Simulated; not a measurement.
# Geometry relaxation, with input and output: LaCo$_{5}$ (part 1 of 3)

- system: LaCo$_{5}$ (P6/mmm, 6 atoms in the cell)
- method: DFT r2SCAN, scalar-relativistic, plane waves, PAW, spin-polarised

The structure derives from an entry of the Crystallography Open Database. Figures and captions count atoms from 1; the log counts them from 0 in places.

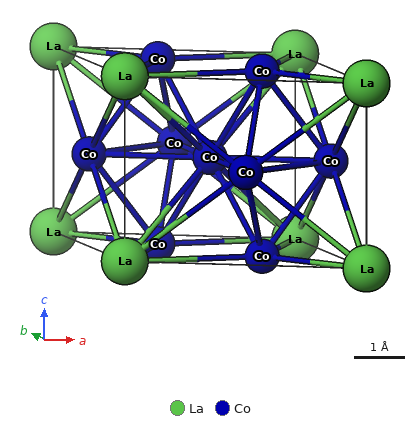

Figure 1. The structure as given in the input (ball-and-stick view of the cell of the calculation, seen slightly off an axis).

Input file
```yaml
crystal:
  lattice:
    - [5.0646095043, 0.0, 0.0]
    - [-2.5323047522, 4.3860804909, 0.0]
    - [0.0, 0.0, 3.8043230438]
  atoms:
    - { symbol: La, position: [0.0, 0.0, 0.0] }
    - { symbol: Co, position: [0.3333333333, 0.6666666667, 0.0], spin: 2.02 }
    - { symbol: Co, position: [0.6666666667, 0.3333333333, 0.0], spin: 2.02 }
    - { symbol: Co, position: [0.5, 0.0, 0.5], spin: 2.0 }
    - { symbol: Co, position: [0.5, 0.5, 0.5], spin: 2.0 }
    - { symbol: Co, position: [0.0, 0.5, 0.5], spin: 2.0 }
basis:
  ecutwfc: 500
  ecutrho_ratio: 4
kpoints:
  mp_grid: { grid: [10, 10, 10] }
hamiltonian:
  xc: r2scan
scf:
  occupations: { method: gaussian, width: 0.05 }
output:
  forces: true
  stress: true
  eigenvalues: true
  populations: true
magnetization:
  spin_polarized: true
relax:
  f_tol: 0.01
  max_steps: 40
  cell: { stress_tol: 0.1, fix: [volume] }
```

Hardware: 4 threads of Intel Xeon @ 2.50GHz (Skylake/Cascade Lake), 12 GiB of memory available, shared host.

Command:
```bash
dft run input.yaml --threads 4 --pin off --max-ram 10240MiB --backend cpu --events-out ev --progress --plain --runs-dir out
```

What the program printed
```
La: projections on atomic orbitals take those of the free atom [Kr 4d10] 4f0 5s2 5p6 5d1 6s2, of charge +0.00 (hamiltonian.pseudopotentials.projection_atoms); the dataset's partial waves leave at most 1.9e-5 of an orbital's norm unspanned inside its sphere
Engine: dft, x86_64-unknown-linux-gnu
Pseudopotentials: kind: paw
Pseudopotential: La, paw, valence charge 11, recommended cutoff 500 eV (meta_gga), La.paw
Pseudopotential: Co, paw, valence charge 17, recommended cutoff 500 eV (meta_gga), Co.paw
Functional definition: r2SCAN
  parameter k0 = 0.174
  parameter k1 = 0.065
  parameter a1 = 4.9479
  exchange = r2scan_x(k0 = k0, k1 = k1, a1 = a1)
  correlation = r2scan_c
Crystal: 6 atoms, lattice volume = 84.508 Å³
Basis set: ecut = 500 eV, 2119 PW (Γ), exchange–correlation on 160×160×120 points (64 copies of the dense FFT grid, shifted against one another)
Bands: 64, of which v1, the nominal top of the filled ones, is band 48 counted from 1 (47 counted from 0)
Symmetry: 24 space group operations
Space group: P6/mmm (ITA 191), of the structure as read, at distance tolerance 4.4e-5 Å
Magnetic group: BNS 191.233 (UNI 1463), of the structure as read, at distance tolerance 4.4e-5 Å
k-points: 84 of 1000
Non-local potential: La, projectors of the file, l = 0: 3, l = 1: 2, l = 2: 2, l = 3: 3
Non-local potential: Co, projectors of the file, l = 0: 3, l = 1: 2, l = 2: 3, l = 3: 1
PAW form: soft (Blöchl's): semilocal exchange-correlation on the pseudo side does not see the compensation charge
PAW frozen core: La, regenerated for the run's functional (the file was generated under x = pbe(κ = 0.804, μ = 0.2195149727645171), c = pbe(β = 0.06672455060314922))
PAW frozen core: Co, regenerated for the run's functional (the file was generated under x = pbe(κ = 0.804, μ = 0.2195149727645171), c = pbe(β = 0.06672455060314922))
PAW one-centre angular grid: La, 974 points (default); XC on 160 Gauss nodes
PAW one-centre angular grid: Co, 590 points (default); XC on 160 Gauss nodes
Initial density: superposition of atomic densities (chi_scale 0.1, normalization cell, long waves kept (reshape's long-wave potential 0.00 eV rms))
Starting moments: Σ|m| = 10.04 μB on 5 of 6 sites
Initial wavefunctions: pseudopotential atomic-orbital guess
Functional: x = r2scan, c = r2scan; τ floored in thin density (d = 2e-4 eV/Å³)
SCF iter   1: F=—  HF=-31923.499293 eV  |F-HF|=—  |Δ(HF+E_count)|=         —  Δρ=1.15e-1 (↑5.70e-2 ↓1.15e-1)  dr2=1.77e1  dr2_τ=7.73e-2  dr2_m=7.35e-1  M=9.333 μB ∫|m|=10.511 μB  β_m=1.00  ethr=3.10e-3  ⟨swp⟩=5.1  Hψ=32222  notcnv=0  defer=4
Mixer restart at iter 1: flushing history
preconditioner: auto → Kerker (q_TF=auto, 2.787 Å⁻¹)  [metal: Δε(μ)=0.001 eV  Ē_g=6.680 eV  σ=0.050 eV  W_gap=0.01  n_scr=26 (ndim 8)  ℏωp=29.7 eV  f_vac=0.000  D(μ)=8.03/eV (n_scr^D=118)]
spin=Collinear: Kerker preconditioning applied to the charge; magnetization (m = ρ↑ − ρ↓) channel mixes plain (no charge-response kernel on spin).
SCF iter   2: F=—  HF=-31918.197556 eV  |F-HF|=—  |Δ(HF+E_count)|=    5.30e0  Δρ=2.22e-2 (↑1.18e-2 ↓2.22e-2)  dr2=6.91e-1  dr2_τ=9.53e-2  dr2_m=6.60e-2  M=8.909 μB ∫|m|=10.851 μB  β_m=1.00  ethr=3.10e-3  ⟨swp⟩=2.8  Hψ=21924  notcnv=0  defer=1092  κ⁻¹=1.0e0(r=1)
SCF iter   3: F=—  HF=-31919.390366 eV  |F-HF|=—  |Δ(HF+E_count)|=    1.19e0  Δρ=1.29e-2 (↑9.42e-3 ↓1.29e-2)  dr2=1.40e-1  dr2_τ=5.44e-3  dr2_m=8.83e-3  M=8.523 μB ∫|m|=10.899 μB  β_m=1.00  ethr=7.20e-4  ⟨swp⟩=2.8  Hψ=16877  notcnv=0  defer=1133  κ⁻¹=1.6e-2(r=2)
SCF iter   4: F=—  HF=-31920.233213 eV  |F-HF|=—  |Δ(HF+E_count)|=         —  Δρ=3.20e-2 (↑1.13e-2 ↓3.20e-2)  dr2=6.17e-1  dr2_τ=4.26e-3  dr2_m=2.81e-1  M=9.361 μB ∫|m|=11.595 μB  β_m=1.00  ethr=1.46e-4  ⟨swp⟩=2.5  Hψ=16599  notcnv=0  defer=1133
Mixer restart at iter 4: flushing history
SCF iter   5: F=—  HF=-31921.746925 eV  |F-HF|=—  |Δ(HF+E_count)|=    1.51e0  Δρ=7.63e-2 (↑2.44e-2 ↓7.63e-2)  dr2=5.74e0  dr2_τ=2.43e-2  dr2_m=6.01e-1  M=8.026 μB ∫|m|=10.452 μB  β_m=1.00  ethr=5.21e-5  ⟨swp⟩=3.4  Hψ=25551  notcnv=0  defer=1128
SCF iter   6: F=—  HF=-31921.869758 eV  |F-HF|=—  |Δ(HF+E_count)|=   1.23e-1  Δρ=1.97e-2 (↑1.50e-2 ↓1.97e-2)  dr2=1.21e0  dr2_τ=3.60e-2  dr2_m=6.07e-3  M=7.938 μB ∫|m|=10.413 μB  β_m=1.00  ethr=5.21e-5  ⟨swp⟩=3.0  Hψ=26764  notcnv=0  defer=1216  κ⁻¹=1.0e0(r=1)
SCF iter   7: F=—  HF=-31922.101739 eV  |F-HF|=—  |Δ(HF+E_count)|=   2.32e-1  Δρ=8.32e-3 (↑6.74e-3 ↓8.32e-3)  dr2=4.28e-1  dr2_τ=9.07e-4  dr2_m=1.13e-3  M=7.854 μB ∫|m|=10.360 μB  β_m=1.00  ethr=5.21e-5  ⟨swp⟩=3.0  Hψ=21800  notcnv=0  defer=1224  κ⁻¹=3.4e-2(r=2)
SCF iter   8: F=—  HF=-31922.101793 eV  |F-HF|=—  |Δ(HF+E_count)|=   5.39e-5  Δρ=4.80e-3 (↑4.55e-3 ↓4.80e-3)  dr2=1.68e-1  dr2_τ=1.35e-3  dr2_m=9.84e-4  M=7.748 μB ∫|m|=10.278 μB  β_m=1.00  ethr=5.21e-5  ⟨swp⟩=2.2  Hψ=18934  notcnv=0  defer=1245  κ⁻¹=4.7e-3(r=3)
SCF iter   9: F=—  HF=-31921.996730 eV  |F-HF|=—  |Δ(HF+E_count)|=   1.05e-1  Δρ=6.94e-3 (↑4.60e-3 ↓6.94e-3)  dr2=5.24e-2  dr2_τ=6.15e-4  dr2_m=1.35e-3  M=7.591 μB ∫|m|=10.166 μB  β_m=1.00  ethr=5.21e-5  ⟨swp⟩=3.1  Hψ=19423  notcnv=0  defer=1236  κ⁻¹=5.7e-4(r=4)
SCF iter  10: F=—  HF=-31922.067950 eV  |F-HF|=—  |Δ(HF+E_count)|=   7.12e-2  Δρ=4.72e-3 (↑1.84e-3 ↓4.72e-3)  dr2=2.43e-2  dr2_τ=8.01e-5  dr2_m=2.12e-3  M=7.688 μB ∫|m|=10.259 μB  β_m=1.00  ethr=5.21e-5  ⟨swp⟩=2.0  Hψ=19693  notcnv=0  defer=1256  κ⁻¹=1.1e-4(r=5)
SCF iter  11: F=—  HF=-31922.074376 eV  |F-HF|=—  |Δ(HF+E_count)|=   6.43e-3  Δρ=9.47e-4 (↑8.57e-4 ↓9.47e-4)  dr2=2.06e-3  dr2_τ=4.04e-5  dr2_m=1.74e-5  M=7.774 μB ∫|m|=10.342 μB  β_m=1.00  ethr=2.53e-5  ⟨swp⟩=2.0  Hψ=17451  notcnv=0  defer=1256  κ⁻¹=4.7e-5(r=6)
SCF iter  12: F=—  HF=-31922.068232 eV  |F-HF|=—  |Δ(HF+E_count)|=   6.14e-3  Δρ=1.72e-3 (↑1.14e-3 ↓1.72e-3)  dr2=3.18e-3  dr2_τ=4.09e-5  dr2_m=1.03e-4  M=7.797 μB ∫|m|=10.372 μB  β_m=1.00  ethr=2.14e-6  ⟨swp⟩=2.0  Hψ=20097  notcnv=0  defer=1257  κ⁻¹=4.0e-5(r=7)
SCF iter  13: F=—  HF=-31922.074847 eV  |F-HF|=—  |Δ(HF+E_count)|=   6.61e-3  Δρ=5.51e-4 (↑4.70e-4 ↓5.51e-4)  dr2=5.28e-4  dr2_τ=1.06e-6  dr2_m=5.99e-6  M=7.754 μB ∫|m|=10.339 μB  β_m=1.00  ethr=2.14e-6  ⟨swp⟩=2.0  Hψ=20277  notcnv=0  defer=1257  κ⁻¹=4.4e-6(r=8)
SCF iter  14: F=—  HF=-31922.074737 eV  |F-HF|=—  |Δ(HF+E_count)|=   1.10e-4  Δρ=6.30e-4 (↑3.49e-4 ↓6.30e-4)  dr2=4.98e-4  dr2_τ=1.83e-6  dr2_m=1.86e-5  M=7.755 μB ∫|m|=10.337 μB  β_m=1.00  ethr=5.50e-7  ⟨swp⟩=1.0  Hψ=10812  notcnv=0  defer=1257  κ⁻¹=8.8e-6(r=8)
SCF iter  15: F=—  HF=-31922.074474 eV  |F-HF|=—  |Δ(HF+E_count)|=   2.63e-4  Δρ=1.16e-4 (↑1.08e-4 ↓1.16e-4)  dr2=2.44e-5  dr2_τ=2.74e-7  dr2_m=2.01e-6  M=7.754 μB ∫|m|=10.331 μB  β_m=1.00  ethr=5.18e-7  ⟨swp⟩=2.0  Hψ=16301  notcnv=0  defer=1257  κ⁻¹=7.2e-6(r=8)
SCF iter  16: F=—  HF=-31922.074522 eV  |F-HF|=—  |Δ(HF+E_count)|=   4.81e-5  Δρ=7.93e-5 (↑5.38e-5 ↓7.93e-5)  dr2=6.22e-6  dr2_τ=3.25e-7  dr2_m=4.34e-7  M=7.758 μB ∫|m|=10.337 μB  β_m=1.00  ethr=2.54e-8  ⟨swp⟩=2.0  Hψ=17072  notcnv=0  defer=1257  κ⁻¹=2.1e-6(r=8)
SCF iter  17: F=—  HF=-31922.074533 eV  |F-HF|=—  |Δ(HF+E_count)|=   1.05e-5  Δρ=6.14e-5 (↑5.94e-5 ↓6.14e-5)  dr2=6.98e-6  dr2_τ=3.80e-8  dr2_m=5.06e-8  M=7.759 μB ∫|m|=10.338 μB  β_m=1.00  ethr=6.48e-9  ⟨swp⟩=2.0  Hψ=15331  notcnv=0  defer=1257  κ⁻¹=1.0e-5(r=8)
SCF iter  18: F=—  HF=-31922.074532 eV  |F-HF|=—  |Δ(HF+E_count)|=   7.24e-7  Δρ=3.35e-5 (↑3.35e-5 ↓2.12e-5)  dr2=1.32e-6  dr2_τ=1.25e-8  dr2_m=5.67e-8  M=7.758 μB ∫|m|=10.338 μB  β_m=1.00  ethr=6.48e-9  ⟨swp⟩=1.9  Hψ=13588  notcnv=0  defer=1257  κ⁻¹=6.9e-6(r=8)
SCF iter  19: F=—  HF=-31922.074533 eV  |F-HF|=—  |Δ(HF+E_count)|=   7.59e-7  Δρ=1.34e-5 (↑1.16e-5 ↓1.34e-5)  dr2=1.72e-7  dr2_τ=7.47e-9  dr2_m=2.18e-8  M=7.758 μB ∫|m|=10.336 μB  β_m=1.00  ethr=1.38e-9  ⟨swp⟩=2.0  Hψ=15451  notcnv=0  defer=1257  κ⁻¹=1.5e-5(r=8)
SCF iter  20: F=—  HF=-31922.074533 eV  |F-HF|=—  |Δ(HF+E_count)|=   1.13e-8  Δρ=8.21e-6 (↑6.89e-6 ↓8.21e-6)  dr2=6.91e-8  dr2_τ=3.92e-9  dr2_m=4.08e-9  M=7.758 μB ∫|m|=10.336 μB  β_m=1.00  ethr=1.79e-10  ⟨swp⟩=2.0  Hψ=14354  notcnv=0  defer=1257  κ⁻¹=1.3e-5(r=8)
SCF iter  21: F=—  HF=-31922.074533 eV  |F-HF|=—  |Δ(HF+E_count)|=   1.12e-7  Δρ=5.70e-6 (↑4.13e-6 ↓5.70e-6)  dr2=2.74e-8  dr2_τ=9.08e-10  dr2_m=1.45e-9  M=7.757 μB ∫|m|=10.336 μB  β_m=1.00  ethr=7.19e-11  ⟨swp⟩=2.0  Hψ=17130  notcnv=0  defer=1257  κ⁻¹=5.3e-6(r=8)
SCF iter  22: F=—  HF=-31922.074533 eV  |F-HF|=—  |Δ(HF+E_count)|=   6.46e-8  Δρ=3.15e-6 (↑1.74e-6 ↓3.15e-6)  dr2=1.06e-8  dr2_τ=1.21e-10  dr2_m=6.94e-10  M=7.757 μB ∫|m|=10.336 μB  β_m=1.00  ethr=2.86e-11  ⟨swp⟩=2.0  Hψ=18863  notcnv=0  defer=1257  κ⁻¹=9.7e-7(r=8)
SCF iter  23: F=-31922.074533 eV  HF=-31922.074533 eV  |F-HF|=3.23e-8  |Δ(HF+E_count)|=   7.00e-9  Δρ=6.55e-6 (↑1.40e-6 ↓6.55e-6)  dr2=4.46e-8  dr2_τ=1.81e-10  dr2_m=6.24e-9  M=7.757 μB ∫|m|=10.336 μB  ethr=1.11e-11  ⟨swp⟩=7.0  Hψ=38850  notcnv=0
SCF 1 converged in 23 iterations: F = -31922.074533 eV  dr2 = 4.46e-8
  greatest PAW one-centre occupation: 1.004 electrons in one spin orbital (limit 2), on the Co atom at site 4 (counted from 0), in its partial waves of l = 1
relax step   1: F+E_penalty+E_count = -31922.07453274 eV  Δ(F+E_penalty+E_count) = +0.000e0 eV  max|allowed force component| = 1.850e-17 eV/Å  Δτ_max = 0.0000 Å  P = +5.607 GPa  Ω = 84.508 Å³  fix = [volume]  reactions: volume +5.607 GPa  (23 SCF iters, dr2 threshold 1.00e-7 eV, accepted)
Initial density: handed on by an earlier stage of this run
Starting moments: Σ|m| = 10.04 μB on 5 of 6 sites; this step starts from the density that it was given
Initial wavefunctions: those handed on with the density
iter 1 solved again at ethr=3.26e-8 eV; its pass at ethr=3.10e-3 eV (dr2=3.13e-5 eV) is discarded
```

Time and hardware: the r2SCAN fixed-volume relaxation behind this (6 atoms in its input) took 4.1 min of wall time on 4 threads of Intel Xeon Platinum 8175M (Skylake/Cascade Lake). The machine was shared, so the time is rough. The program was a development build.
